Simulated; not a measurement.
# SiB3: a trial structure relaxed, part 3 of 3

Aim: relax a trial structure of SiB3 and see where it ends.

DFT PBE, scalar-relativistic, plane waves, PAW. The steps go on from the part before.

## (4) Final relaxation

The end of the coarse run is made exact in the group found at a tolerance of 0.06 Å and reduced to its primitive cell.

File input.yaml:

```yaml
crystal:
  lattice:
    - [3.1268144327, 0.0, 0.0]
    - [0.0, 3.1268144327, 0.0]
    - [0.0, 0.0, 3.1268144327]
  atoms:
    - { symbol: Si, position: [0.5, 0.5, 0.5] }
    - { symbol: B, position: [0.0, 0.5, 0.0] }
    - { symbol: B, position: [0.5, 0.0, 0.0] }
    - { symbol: B, position: [0.0, 0.0, 0.5] }
basis:
  ecutwfc: 420
kpoints:
  mp_grid: { grid: [14, 14, 14] }
hamiltonian:
  xc: pbe
scf:
  occupations: { method: gaussian, width: 0.1 }
output:
  forces: true
  stress: true
  eigenvalues: true
  write_density: true
  write_potential: true
  elf: true
  volumetric_format: npy
relax:
  adjacent_minimum: "off"
  f_tol: 0.01
  max_steps: 80
  cell: { stress_tol: 0.05 }
```

Run with:

```
$ dft run input.yaml --threads 1 --pin off --max-ram 2048MiB --backend cpu --events-out ev --progress --plain --runs-dir out
```

The program printed:

```text
Warning: RAYON_NUM_THREADS=1 ignored (pool sized by the plan → 1); use --threads N
Engine: dft, aarch64-unknown-linux-gnu
Pseudopotentials: kind: paw
Pseudopotential: Si, paw, valence charge 4, recommended cutoff 420 eV (normal), Si.paw
Pseudopotential: B, paw, valence charge 3, recommended cutoff 420 eV (normal), B.paw
Functional definition: PBE
  parameter kappa = 0.804
  parameter beta = 0.06672455060314922
  exchange = pbe_x(kappa = kappa, mu = beta*pi^2/3)
  correlation = pbe_c(beta = beta)
Crystal: 4 atoms, lattice volume = 30.571 Å³
Basis set: ecut = 420 eV, 619 PW (Γ), exchange–correlation on 48×48×48 points (8 copies of the dense FFT grid, shifted against one another)
Bands: 11, of which v1, the nominal top of the filled ones, is band 7 counted from 1 (6 counted from 0)
Symmetry: 48 space group operations
Space group: Pm-3m (ITA 221), of the structure as read, at distance tolerance 3.1e-5 Å
k-points: 120 of 2744
Non-local potential: Si, projectors of the file, l = 0: 2, l = 1: 2, l = 2: 2
Non-local potential: B, projectors of the file, l = 0: 2, l = 1: 2, l = 2: 1
PAW form: soft (Blöchl's): semilocal exchange-correlation on the pseudo side does not see the compensation charge
PAW one-centre angular grid: Si, 110 points (default); XC on 64 Gauss nodes
PAW one-centre angular grid: B, 110 points (default); XC on 64 Gauss nodes
Initial density: superposition of atomic densities (neutral atoms: chi_scale 0, normalization atom), corrected by the library's trained network
Initial wavefunctions: pseudopotential atomic-orbital guess
Functional: x = pbe(κ = 0.804, μ = 0.2195149727645171), c = pbe(β = 0.06672455060314922)
SCF iter   1: F=—  HF=-1098.073426 eV  |F-HF|=—  |Δ(HF+E_count)|=         —  Δρ=4.18e-3  dr2=7.86e-3  ethr=1.77e-3  ⟨swp⟩=5.4  Hψ=8905  notcnv=0
preconditioner: auto → none  [metal: Δε(μ)=0.027 eV  Ē_g=10.901 eV  σ=0.100 eV  W_gap=0.15  n_scr=6 (ndim 8)  ℏωp=24.2 eV  f_vac=0.000  D(μ)=1.59/eV (n_scr^D=18)  sad-step TF]
SCF iter   2: F=—  HF=-1098.071723 eV  |F-HF|=—  |Δ(HF+E_count)|=   1.70e-3  Δρ=2.26e-3  dr2=2.37e-3  ethr=6.05e-5  ⟨swp⟩=1.0  Hψ=2280  notcnv=0
SCF iter   3: F=—  HF=-1098.070936 eV  |F-HF|=—  |Δ(HF+E_count)|=   7.87e-4  Δρ=1.87e-4  dr2=1.13e-5  ethr=1.82e-5  ⟨swp⟩=2.1  Hψ=1973  notcnv=0
SCF iter   4: F=—  HF=-1098.070959 eV  |F-HF|=—  |Δ(HF+E_count)|=   2.33e-5  Δρ=3.81e-5  dr2=4.92e-7  ethr=8.66e-8  ⟨swp⟩=2.0  Hψ=2050  notcnv=0
iter 5 did not close the SCF: its close was put off for the readings that it lacked (scf_convergence_deferred on its scf_iter line)
SCF iter   5: F=-1098.070959 eV  HF=-1098.070959 eV  |F-HF|=5.33e-9  |Δ(HF+E_count)|=   1.31e-7  Δρ=4.86e-6  dr2=9.35e-9  ethr=3.78e-9  ⟨swp⟩=2.3  Hψ=2055  notcnv=0
SCF iter   6: F=-1098.070959 eV  HF=-1098.070959 eV  |F-HF|=1.14e-12  |Δ(HF+E_count)|=   2.19e-9  Δρ=2.45e-7  dr2=1.31e-11  ethr=7.19e-11  ⟨swp⟩=5.8  Hψ=7402  notcnv=0
SCF 1 converged in 6 iterations: F = -1098.070959 eV  dr2 = 1.31e-11
relax step   1: F+E_penalty+E_count = -1098.07095899 eV  Δ(F+E_penalty+E_count) = +0.000e0 eV  max|allowed force component| = 3.517e-30 eV/Å  Δτ_max = 0.0000 Å  P = -0.642 GPa  Ω = 30.571 Å³  (6 SCF iters, accepted)
Crystal: 4 atoms, lattice volume = 30.524 Å³
Initial density: handed on by an earlier stage of this run
Initial wavefunctions: those handed on with the density
iter 1 solved again at ethr=2.71e-8 eV; its pass at ethr=3.10e-3 eV (dr2=3.52e-6 eV) is discarded
SCF iter   1: F=—  HF=-1098.071154 eV  |F-HF|=—  |Δ(HF+E_count)|=         —  Δρ=1.15e-4  dr2=3.62e-6  ethr=2.71e-8  ⟨swp⟩=1.8  Hψ=8991  notcnv=0
preconditioner: auto → none  [metal: Δε(μ)=0.029 eV  Ē_g=10.902 eV  σ=0.100 eV  W_gap=0.16  n_scr=6 (ndim 8)  ℏωp=24.2 eV  f_vac=0.000  D(μ)=1.61/eV (n_scr^D=18)]
SCF iter   2: F=—  HF=-1098.071178 eV  |F-HF|=—  |Δ(HF+E_count)|=   2.35e-5  Δρ=4.11e-5  dr2=4.12e-7  ethr=2.71e-8  ⟨swp⟩=2.1  Hψ=2126  notcnv=0
SCF iter   3: F=-1098.071178 eV  HF=-1098.071178 eV  |F-HF|=2.25e-8  |Δ(HF+E_count)|=   2.04e-7  Δρ=9.15e-6  dr2=2.99e-8  ethr=3.08e-9  ⟨swp⟩=7.3  Hψ=6898  notcnv=0
SCF 2 converged in 3 iterations: F = -1098.071178 eV  dr2 = 2.99e-8
relax step   2: F+E_penalty+E_count = -1098.07117755 eV  Δ(F+E_penalty+E_count) = -2.186e-4 eV  max|allowed force component| = 5.506e-31 eV/Å  Δτ_max = 0.0000 Å  P = -0.358 GPa  Ω = 30.524 Å³  energy of the carried Pulay correction = +7.260e-5 eV  (3 SCF iters, dr2 threshold 4.00e-7 eV, accepted)
Crystal: 4 atoms, lattice volume = 30.465 Å³
iter 1 solved again at ethr=4.69e-8 eV; its pass at ethr=3.10e-3 eV (dr2=6.09e-6 eV) is discarded
SCF iter   1: F=—  HF=-1098.071311 eV  |F-HF|=—  |Δ(HF+E_count)|=         —  Δρ=1.51e-4  dr2=6.26e-6  ethr=4.69e-8  ⟨swp⟩=1.6  Hψ=8834  notcnv=0
preconditioner: auto → none  [metal: Δε(μ)=0.026 eV  Ē_g=10.919 eV  σ=0.100 eV  W_gap=0.14  n_scr=6 (ndim 8)  ℏωp=24.3 eV  f_vac=0.000  D(μ)=1.61/eV (n_scr^D=18)]
SCF iter   2: F=—  HF=-1098.071334 eV  |F-HF|=—  |Δ(HF+E_count)|=   2.22e-5  Δρ=5.41e-5  dr2=6.96e-7  ethr=4.69e-8  ⟨swp⟩=2.2  Hψ=2121  notcnv=0
SCF iter   3: F=-1098.071333 eV  HF=-1098.071333 eV  |F-HF|=4.06e-8  |Δ(HF+E_count)|=   3.46e-7  Δρ=1.28e-5  dr2=5.48e-8  ethr=2.46e-9  ⟨swp⟩=8.1  Hψ=8024  notcnv=0
SCF 3 converged in 3 iterations: F = -1098.071333 eV  dr2 = 5.48e-8
relax step   3: F+E_penalty+E_count = -1098.07133328 eV  Δ(F+E_penalty+E_count) = -1.557e-4 eV  max|allowed force component| = 1.183e-30 eV/Å  Δτ_max = 0.0000 Å  P = +0.002 GPa  Ω = 30.465 Å³  energy of the carried Pulay correction = +1.636e-4 eV  (3 SCF iters, dr2 threshold 3.20e-7 eV, accepted)
Initial wavefunctions: pseudopotential atomic-orbital guess (no wavefunctions were taken with the density)
iter 1 solved again at ethr=5.30e-8 eV; its pass at ethr=3.10e-3 eV (dr2=6.89e-6 eV) is discarded
SCF iter   1: F=—  HF=-1098.071147 eV  |F-HF|=—  |Δ(HF+E_count)|=         —  Δρ=1.73e-5  dr2=5.82e-8  ethr=5.30e-8  ⟨swp⟩=3.0  Hψ=12591  notcnv=0
preconditioner: auto → none  [metal: Δε(μ)=0.026 eV  Ē_g=10.919 eV  σ=0.100 eV  W_gap=0.15  n_scr=6 (ndim 8)  ℏωp=24.3 eV  f_vac=0.000  D(μ)=1.61/eV (n_scr^D=18)]
SCF iter   2: F=—  HF=-1098.071172 eV  |F-HF|=—  |Δ(HF+E_count)|=   2.55e-5  Δρ=7.47e-6  dr2=4.61e-9  ethr=4.48e-10  ⟨swp⟩=2.0  Hψ=2092  notcnv=0
SCF iter   3: F=—  HF=-1098.071172 eV  |F-HF|=—  |Δ(HF+E_count)|=   2.16e-9  Δρ=2.89e-6  dr2=7.78e-10  ethr=3.55e-11  ⟨swp⟩=2.0  Hψ=2079  notcnv=0
SCF iter   4: F=-1098.071172 eV  HF=-1098.071172 eV  |F-HF|=1.14e-12  |Δ(HF+E_count)|=  4.20e-10  Δρ=1.09e-7  dr2=1.18e-12  ethr=1.00e-12  ⟨swp⟩=4.1  Hψ=6175  notcnv=0
SCF 4 converged in 4 iterations: F = -1098.071172 eV  dr2 = 1.18e-12
relax step   4: F+E_penalty+E_count = -1098.07117223 eV  Δ(F+E_penalty+E_count) = +1.610e-4 eV  max|allowed force component| = 1.874e-30 eV/Å  Δτ_max = 0.0000 Å  P = -0.004 GPa  Ω = 30.465 Å³  stress off target by 4.05e-3 GPa  SCF on the basis re-selected at this cell (its energy is not comparable with the rows above)  (4 SCF iters)
basis re-selected at this cell: Δ(F+E_penalty+E_count) = +1.610e-4 eV, ΔP = -0.006 GPa vs the last step (what re-selecting the basis moved, of the pressure what is left beyond the Pulay correction that the steps carried, after the strain that the cell walked since its last selection, with what the two solves' SCF thresholds leave and, on support functions, any second-order correction that the steps lacked; it is no measure of the basis error at this ecutwfc). This SCF's stress stands 4.05e-3 GPa from its target on what of the cell is left free (relax.cell.stress_tol is 5.00e-2 GPa) and its largest allowed force component is 1.87e-30 eV/Å (relax.f_tol is 1.00e-2 eV/Å): within both
SCF converged after 4 iterations
Free energy (F): -1098.071172 eV
Harris-Foulkes:  -1098.071172 eV  (|F-HF|=1.14e-12)
Internal energy: -1098.063142 eV  (E = F + TS)
E sigma→0 (E₀):  -1098.067157 eV
Entropy (-TS):   -0.008030 eV (-2.008 meV/atom)
Fermi energy:    13.636741 eV
--- Per-component energies (eV) ---
  E_band       = 82.198029
  E_kinetic    = 187.474866
  E_local      = 4.391008  (includes V_loc(G=0)·N_el)
  E_nonlocal   = 59.361909
  E_hartree    = 2.396925
  E_xc         = -153.544207
  E_vxc        = -164.100075  (∫ρ·V_xc dr)
  E_paw        = -747.693108  (= ΣΔE_a)
  E_vpaw       = -9.723529  (= ΣTr[D̂ρ^β])
  E_aug_tail   = 0.000000  (compensation charges beyond the density's cutoff)
  E_ewald      = -450.450535
  E_smearing   = -0.008030  (= −TS)
  E_closure    = 0.000000  (closes the sum)
  Σ components = -1098.071172   (vs F -1098.071172, Δ=0.00e0)
--- Forces (eV/Å), atoms counted from 1 ---
  atom   1  Si     0.00000000    -0.00000000     0.00000000
  atom   2  B     -0.00000000     0.00000000     0.00000000
  atom   3  B      0.00000000     0.00000000    -0.00000000
  atom   4  B      0.00000000    -0.00000000    -0.00000000
  max |Σ_I F_I| component: 1.97e-30 eV/Å
--- Stress (GPa, compression-positive) ---
       -0.004048      -0.000000      -0.000000
       -0.000000      -0.004048      -0.000000
       -0.000000      -0.000000      -0.004048
  P = ⅓ Tr σ = -0.0040 GPa (-0.040 kbar)
--- Band table (eV; the first three rows and the last of 120) ---
  k-point 0: bands = ["-4.1317", "7.1016", "7.1016", "7.1016", "10.8745", "10.8745", "13.0643", "17.5816", "17.5816", "17.5816", "19.8454"]
  k-point 1: bands = ["-4.0640", "6.4773", "7.1724", "7.1724", "10.9109", "11.3573", "13.3781", "17.3149", "17.3149", "17.4288", "19.6087"]
  k-point 2: bands = ["-3.8612", "5.2210", "7.3846", "7.3846", "11.0182", "12.0285", "14.4742", "16.4729", "16.4729", "17.0193", "19.1632"]
  k-point 119: bands = ["4.4781", "4.4781", "4.4781", "5.2833", "6.8960", "6.8960", "6.8960", "7.4580", "23.1689", "23.1689", "23.1689"]
--- Relaxed structure (3 steps of the walk, 3 accepted, 1 SCFs on fresh bases) ---
  F+E_penalty+E_count = -1098.07117223 eV   max|allowed force component| = 1.874e-30 eV/Å   (the final SCF, on the basis selected at the relaxed cell)
  cell:  # Å, volume = 30.4655 Å³
    - [3.1232201655682075, 1.7895099066598065e-33, 2.6080301330243816e-34]
    - [1.8055593228630333e-33, 3.1232201655682075, -6.0185310762101114e-36]
    - [2.7685242950566515e-34, -6.0185310762101114e-36, 3.1232201655682075]
  atoms:
    - { symbol: Si, position: [0.49999999999999994, 0.49999999999999994, 0.49999999999999994] }
    - { symbol: B, position: [3.849624725581404e-36, 0.49999999999999994, 3.8496247255790374e-36] }
    - { symbol: B, position: [0.49999999999999994, -1.764411332557321e-35, 1.2832082418597749e-36] }
    - { symbol: B, position: [-6.416041209295833e-36, 4.1704267860415556e-36, 0.49999999999999994] }
```

It took 15 s on 1 thread of Arm Neoverse V1, shared host; peak memory 0.33 GiB.

Step by step:

```
step  energy from step 1 (eV/cell)  largest force component (eV/Å)  pressure (GPa)  volume (Å³)
   1                        0.0000                          0.0000           -0.64        30.57
   2                       -0.0002                          0.0000           -0.36        30.52
   3                       -0.0004                          0.0000            0.00        30.47
   4                       -0.0002                          0.0000            0.00        30.47
```

Step 1 is the start. Step 4 repeats the geometry before it on a plane-wave basis chosen anew for that cell, so its energy need not be comparable with the rows above.

|  | before | after | change |
| --- | --- | --- | --- |
| a (Å) | 3.127 | 3.123 | -0.1 % |
| b (Å) | 3.127 | 3.123 | -0.1 % |
| c (Å) | 3.127 | 3.123 | -0.1 % |
| volume (Å³/atom) | 7.64 | 7.62 | -0.3 % |
| shortest distance (Å) | 2.211 | 2.208 | -0.1 % |
| space group (0.01 Å) | Pm-3m | Pm-3m | same |

Forces and stress were held to the start's 48 operations: a distortion of lower symmetry was not tested.

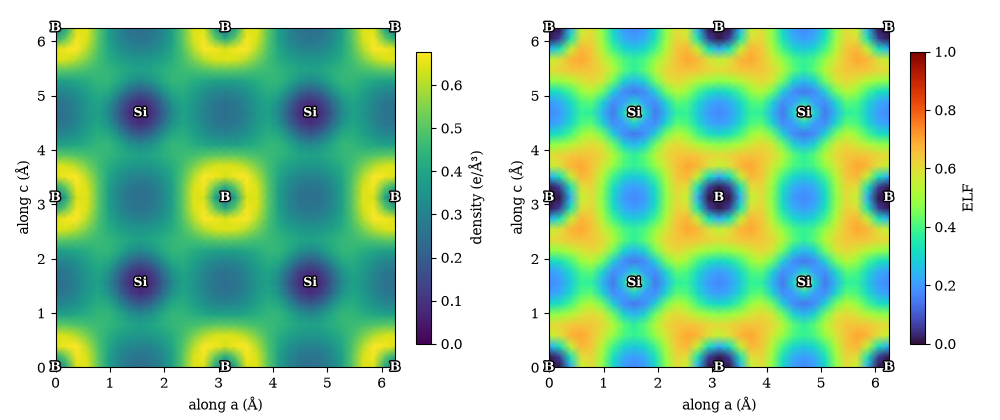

Density (left) and ELF (right) in a lattice plane of the grid's cell (edges 3.12 and 3.12 Å, at 0.500 of the third edge), which holds Si and B. Only atoms in the plane are labelled. Both are smooth fields of the valence electrons: close to the nuclei they are not physical.

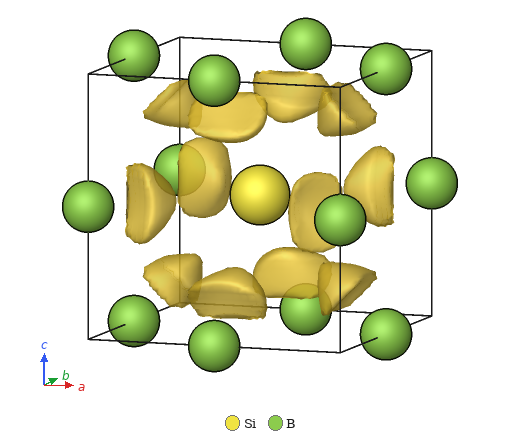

Surface of ELF = 0.64, drawn in one cell.

Outside the cores ELF peaks at 0.70 on the B–Si line, 0.8 Å from B.

## (5) Summary of results

The summary covers parts 1 to 3. Changes of volume or cell count from the first structure of part 1.

| quantity | value |
| --- | --- |
| symmetry at the end (tolerance 0.05 Å) | space group Pm-3m (No. 221) |
| conventional cell | a = 3.123 Å, b = 3.123 Å, c = 3.123 Å, α = 90.00°, β = 90.00°, γ = 90.00° |
| volume | 7.62 Å³/atom |
| energy over the elements | +1.37 eV/atom |
| gap on the mesh | none (metal) |

What this shows: The symmetry goes from space group P4/mmm (No. 123) to space group Pm-3m (No. 221), and the volume per atom shrinks by 24.4 % from the first guess. With a positive formation energy it can't be a ground state. No finished test with a distortion of lower symmetry is shown, so the end may be a saddle point.
